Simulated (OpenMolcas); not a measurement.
## Multiconfigurational calculation, with input and output: Fe⁴⁺

- system: Fe⁴⁺, among 6 point charges of −2 e at 1.73 Å, trigonal antiprism (D3d), axial distortion 0.98, whose field is part of the energies.
- method: state-averaged SS-CASPT2, IPEA shift 0.25, imaginary shift 0.1 hartree, closed shells 3s 3p correlated, active space 4 electrons in the shell 3d, basis ANO-RCC-VDZP, DKH2 scalar Hamiltonian, spin-orbit coupling by RASSI with atomic mean-field integrals (OpenMolcas)

The program's output (extracts):
```
--- CASPT2 ---
Orbital specifications:
      -----------------------

      Symmetry species                           1   2
                                                ag  au
      Frozen orbitals                            2   3
      Inactive orbitals                          1   3
      Active orbitals                            5   0
      Secondary orbitals                         7  13
      Deleted orbitals                           0   0
      Number of basis functions                 15  19
Type of calculation                        SS-CASPT2
      Fock operator                              state-specific
      IPEA shift                                 0.25
      Real shift                                 0.00
      Imaginary shift                            0.10
      The input orbitals will be transformed to quasi-canonical
Reference energy:       -1282.1968209658
      E2 (Non-variational):      -0.2323456566
      Shift correction:          -0.0000513686
      E2 (Variational):          -0.2323970253
      Total energy:           -1282.4292179910
      Residual norm:              0.0000004057
      Reference weight:           0.96835
      Contributions to the CASPT2 correlation energy
      Active & Virtual Only:         -0.0256852887
      One Inactive Excited:          -0.1153618303
      Two Inactive Excited:          -0.0912985376
Reference energy:       -1282.1968208841
      E2 (Non-variational):      -0.2323803599
      Shift correction:          -0.0000514017
      E2 (Variational):          -0.2324317616
      Total energy:           -1282.4292526457
      Residual norm:              0.0000004142
      Reference weight:           0.96834
      Contributions to the CASPT2 correlation energy
      Active & Virtual Only:         -0.0257170485
      One Inactive Excited:          -0.1153460538
      Two Inactive Excited:          -0.0913172576
::    CASPT2 Root  1     Total energy:  -1282.42921799
::    CASPT2 Root  2     Total energy:  -1282.42925265
::    CASPT2 Root  3     Total energy:  -1282.41007429
::    CASPT2 Root  4     Total energy:  -1282.40713048
::    CASPT2 Root  5     Total energy:  -1282.40706792
--- CASPT2 ---
Orbital specifications:
      -----------------------

      Symmetry species                           1   2
                                                ag  au
      Frozen orbitals                            2   3
      Inactive orbitals                          1   3
      Active orbitals                            5   0
      Secondary orbitals                         7  13
      Deleted orbitals                           0   0
      Number of basis functions                 15  19
Type of calculation                        SS-CASPT2
      Fock operator                              state-specific
      IPEA shift                                 0.25
      Real shift                                 0.00
      Imaginary shift                            0.10
      The input orbitals will be transformed to quasi-canonical
Reference energy:       -1282.0844293836
      E2 (Non-variational):      -0.2335152467
      Shift correction:          -0.0000550859
      E2 (Variational):          -0.2335703326
      Total energy:           -1282.3179997161
      Residual norm:              0.0000000824
      Reference weight:           0.96811
      Contributions to the CASPT2 correlation energy
      Active & Virtual Only:         -0.0259623884
      One Inactive Excited:          -0.1185200416
      Two Inactive Excited:          -0.0890328167
Reference energy:       -1282.0844293659
      E2 (Non-variational):      -0.2335938765
      Shift correction:          -0.0000549449
      E2 (Variational):          -0.2336488214
      Total energy:           -1282.3180781873
      Residual norm:              0.0000000862
      Reference weight:           0.96809
      Contributions to the CASPT2 correlation energy
      Active & Virtual Only:         -0.0259442708
      One Inactive Excited:          -0.1186108384
      Two Inactive Excited:          -0.0890387672
::    CASPT2 Root  1     Total energy:  -1282.31799972
::    CASPT2 Root  2     Total energy:  -1282.31807819
::    CASPT2 Root  3     Total energy:  -1282.31639169
::    CASPT2 Root  4     Total energy:  -1282.30688281
::    CASPT2 Root  5     Total energy:  -1282.30716319
::    CASPT2 Root  6     Total energy:  -1282.30681793
::    CASPT2 Root  7     Total energy:  -1282.30457606
::    CASPT2 Root  8     Total energy:  -1282.30460202
::    CASPT2 Root  9     Total energy:  -1282.30225166
::    CASPT2 Root 10     Total energy:  -1282.30233833
::    CASPT2 Root 11     Total energy:  -1282.30181194
::    CASPT2 Root 12     Total energy:  -1282.29930181
::    CASPT2 Root 13     Total energy:  -1282.28754309
::    CASPT2 Root 14     Total energy:  -1282.28783654
::    CASPT2 Root 15     Total energy:  -1282.28514199
::    CASPT2 Root 16     Total energy:  -1282.28784429
::    CASPT2 Root 17     Total energy:  -1282.28308935
::    CASPT2 Root 18     Total energy:  -1282.28325838
::    CASPT2 Root 19     Total energy:  -1282.28191520
::    CASPT2 Root 20     Total energy:  -1282.27714704
::    CASPT2 Root 21     Total energy:  -1282.27713519
::    CASPT2 Root 22     Total energy:  -1282.27464209
::    CASPT2 Root 23     Total energy:  -1282.27445934
::    CASPT2 Root 24     Total energy:  -1282.27440742
::    CASPT2 Root 25     Total energy:  -1282.26363615
::    CASPT2 Root 26     Total energy:  -1282.26267123
::    CASPT2 Root 27     Total energy:  -1282.26260573
::    CASPT2 Root 28     Total energy:  -1282.25898467
::    CASPT2 Root 29     Total energy:  -1282.25889716
::    CASPT2 Root 30     Total energy:  -1282.25881800
--- CASPT2 ---
Orbital specifications:
      -----------------------

      Symmetry species                           1   2
                                                ag  au
      Frozen orbitals                            2   3
      Inactive orbitals                          1   3
      Active orbitals                            5   0
      Secondary orbitals                         7  13
      Deleted orbitals                           0   0
      Number of basis functions                 15  19
Type of calculation                        SS-CASPT2
      Fock operator                              state-specific
      IPEA shift                                 0.25
      Real shift                                 0.00
      Imaginary shift                            0.10
      The input orbitals will be transformed to quasi-canonical
Reference energy:       -1282.0234007889
      E2 (Non-variational):      -0.2372961088
      Shift correction:          -0.0000548547
      E2 (Variational):          -0.2373509635
      Total energy:           -1282.2607517525
      Residual norm:              0.0000000665
      Reference weight:           0.96761
      Contributions to the CASPT2 correlation energy
      Active & Virtual Only:         -0.0258194753
      One Inactive Excited:          -0.1224576748
      Two Inactive Excited:          -0.0890189587
Reference energy:       -1282.0232887693
      E2 (Non-variational):      -0.2371793087
      Shift correction:          -0.0000545448
      E2 (Variational):          -0.2372338534
      Total energy:           -1282.2605226228
      Residual norm:              0.0000001755
      Reference weight:           0.96764
      Contributions to the CASPT2 correlation energy
      Active & Virtual Only:         -0.0254250465
      One Inactive Excited:          -0.1233830065
      Two Inactive Excited:          -0.0883712556
::    CASPT2 Root  1     Total energy:  -1282.26075175
::    CASPT2 Root  2     Total energy:  -1282.26052262
::    CASPT2 Root  3     Total energy:  -1282.26030633
::    CASPT2 Root  4     Total energy:  -1282.25797860
::    CASPT2 Root  5     Total energy:  -1282.25818457
::    CASPT2 Root  6     Total energy:  -1282.24781708
::    CASPT2 Root  7     Total energy:  -1282.25228623
::    CASPT2 Root  8     Total energy:  -1282.25204293
::    CASPT2 Root  9     Total energy:  -1282.25243737
::    CASPT2 Root 10     Total energy:  -1282.25137748
::    CASPT2 Root 11     Total energy:  -1282.24708390
::    CASPT2 Root 12     Total energy:  -1282.24556156
::    CASPT2 Root 13     Total energy:  -1282.24556271
::    CASPT2 Root 14     Total energy:  -1282.22851829
::    CASPT2 Root 15     Total energy:  -1282.22708760
::    CASPT2 Root 16     Total energy:  -1282.22727875
::    CASPT2 Root 17     Total energy:  -1282.23499458
::    CASPT2 Root 18     Total energy:  -1282.23503699
::    CASPT2 Root 19     Total energy:  -1282.22450956
::    CASPT2 Root 20     Total energy:  -1282.21112398
::    CASPT2 Root 21     Total energy:  -1282.20962218
::    CASPT2 Root 22     Total energy:  -1282.20954854
::    CASPT2 Root 23     Total energy:  -1282.20892169
::    CASPT2 Root 24     Total energy:  -1282.20964488
::    CASPT2 Root 25     Total energy:  -1282.19261166
::    CASPT2 Root 26     Total energy:  -1282.18553338
::    CASPT2 Root 27     Total energy:  -1282.18533749
::    CASPT2 Root 28     Total energy:  -1282.18250143
::    CASPT2 Root 29     Total energy:  -1282.16636263
::    CASPT2 Root 30     Total energy:  -1282.16541781
```

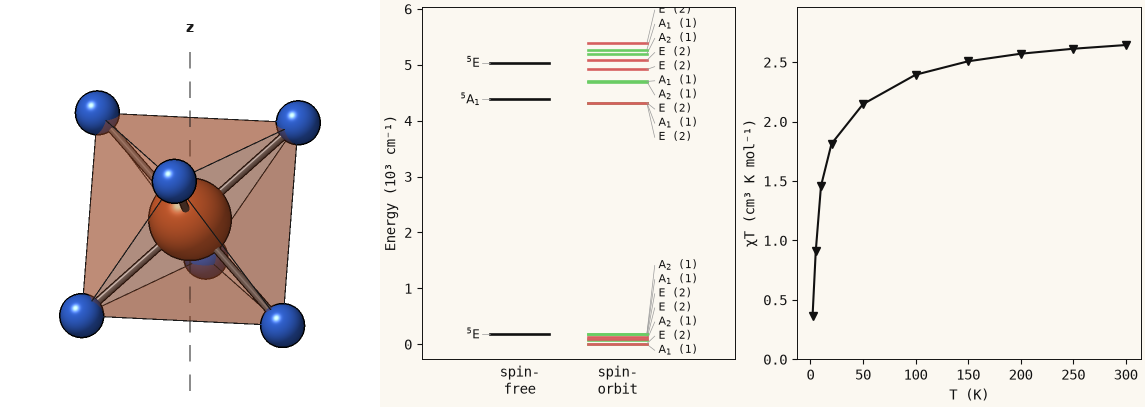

*Fe⁴⁺ (3d⁴) among 6 point charges of −2 e at 1.73 Å, arranged as: trigonal antiprism (D3d), axial distortion 0.98, with its levels and susceptibility. Labels give the representation in O, Td, D4 or D3 as the site allows (double group for half-integer spin) where it could be assigned and, in brackets, the degeneracy; spin-free states, where drawn, share the zero of the spin-orbit levels. Powder susceptibility by Van Vleck's formula.*

The ground level is A₁, non-degenerate, 100 % from states of spin multiplicity 5. The next level lies at 12 cm⁻¹ (E). The lowest spin-free state is ⁵E, from the free-ion D term; of the same spin there follow at 4,210 cm⁻¹ (⁵A₁) and 4,860 cm⁻¹ (⁵E) above it. χT is 0.367 cm³ K mol⁻¹ at 2 K and 2.64 at 300 K, an effective moment of 4.60 μB.

The input:
```
&GATEWAY
Coord
1

Fe 0.0 0.0 0.0
Basis=ANO-RCC-VDZP
Group=XYZ
NoMove
AngMom=0.0 0.0 0.0
AMFI
XField
3 Angstrom 0
0.000000 1.393199 1.025620 -2.000000
1.206545 -0.696599 1.025620 -2.000000
1.206545 0.696599 -1.025620 -2.000000
&SEWARD
&RASSCF
FileOrb=start.orb
Symmetry=1
Spin=5
nActEl=4 0 0
Inactive=3 6
Ras2=5 0
CIRoot=5 5 1
SDav=5
CIMx=300
Iter=120 100
PrWF=0.3
OrbListing=Nothing
MaxOrb=0
>>> COPY $Project.JobIph JOB001
&RASSCF
FileOrb=start.orb
Symmetry=1
Spin=3
nActEl=4 0 0
Inactive=3 6
Ras2=5 0
CIRoot=45 45 1
SDav=45
CIMx=300
Iter=120 100
PrWF=0.3
OrbListing=Nothing
MaxOrb=0
>>> COPY $Project.JobIph JOB002
&RASSCF
FileOrb=start.orb
Symmetry=1
Spin=1
nActEl=4 0 0
Inactive=3 6
Ras2=5 0
CIRoot=50 50 1
SDav=50
CIMx=300
Iter=120 100
PrWF=0.3
OrbListing=Nothing
MaxOrb=0
>>> COPY $Project.JobIph JOB003
&RASSI
NrOfJobIphs=3 5 45 50
1 2 3 4 5
1 2 3 4 5 6 7 8 9 10 11 12 13 14 15 16 17 18 19 20 21 22 23 24 25 26 27
28 29 30 31 32 33 34 35 36 37 38 39 40 41 42 43 44 45
1 2 3 4 5 6 7 8 9 10 11 12 13 14 15 16 17 18 19 20 21 22 23 24 25 26 27
28 29 30 31 32 33 34 35 36 37 38 39 40 41 42 43 44 45 46 47 48 49 50
IphNames
JOB001
JOB002
JOB003
EJob
SpinOrbit
DIPRint=1.0
SOCoupling=1000.0
Subsets=2
Property=9
'ANGMOM' 1 'ANGMOM' 2 'ANGMOM' 3 'MLTPL  1' 1 'MLTPL  1' 2 'MLTPL  1' 3
'AMFI' 1 'AMFI' 2 'AMFI' 3
SOProperty=3
'ANGMOM' 1 'ANGMOM' 2 'ANGMOM' 3
>>> COPY JOB001 $Project.JobIph
&CASPT2
Multistate=5 1 2 3 4 5
NoMult
Frozen=2 3
IPEA=0.25
Imaginary=0.1
MaxIter=60
WThr=0.0 0.3 0.05
PrWF=0.5
NoMix
>>> COPY JOB002 $Project.JobIph
&CASPT2
Multistate=45 1 2 3 4 5 6 7 8 9 10 11 12 13 14 15 16 17 18 19 20 21 22
23 24 25 26 27 28 29 30 31 32 33 34 35 36 37 38 39 40 41 42 43 44 45
NoMult
Frozen=2 3
IPEA=0.25
Imaginary=0.1
MaxIter=60
WThr=0.0 0.3 0.05
PrWF=0.5
NoMix
>>> COPY JOB003 $Project.JobIph
&CASPT2
Multistate=50 1 2 3 4 5 6 7 8 9 10 11 12 13 14 15 16 17 18 19 20 21 22
23 24 25 26 27 28 29 30 31 32 33 34 35 36 37 38 39 40 41 42 43 44 45 46
47 48 49 50
NoMult
Frozen=2 3
IPEA=0.25
Imaginary=0.1
MaxIter=60
WThr=0.0 0.3 0.05
PrWF=0.5
NoMix
```

The file start.orb holds starting orbitals from an earlier step. A driver script formed the levels outside the program, from RASSI's spin-orbit matrix and the CASPT2 energies (for multi-state variants, the effective Hamiltonian), averaged over the components of each term or state. The log and the time are those of the CASPT2 step.

Run as:
```bash
OMP_NUM_THREADS=1 MOLCAS_MEM=1689 MOLCAS_PROJECT=a pymolcas a.inp > a.log  # once for each step of the input, in one work folder
```

Key numbers:

| quantity | value |
| --- | --- |
| outcome | converged |
| energy of the lowest spin-free term | −1282.42924 hartree |
| energy of the lowest spin-orbit level | −1282.43005 hartree |
| CASPT2 correlation energy | −0.2324 hartree |
| largest spread among components of a term | 158.7 cm⁻¹ |
| lowest reference weight | 0.956 |
| hardware | 1 thread of Arm Neoverse V1, 24 GiB of memory available, shared host |
| wall time | 7.2 s |

Notes:

The components of ¹E, which symmetry makes degenerate, are split by 159 cm⁻¹ in CASPT2, and those of 7 more by over 50 cm⁻¹. This is an artefact; the levels of such states rest on averages and are uncertain by about as much. Limits: point charges lack covalency, field too small at true ligand charges; small active space favours high spin, ground spin may be wrong.
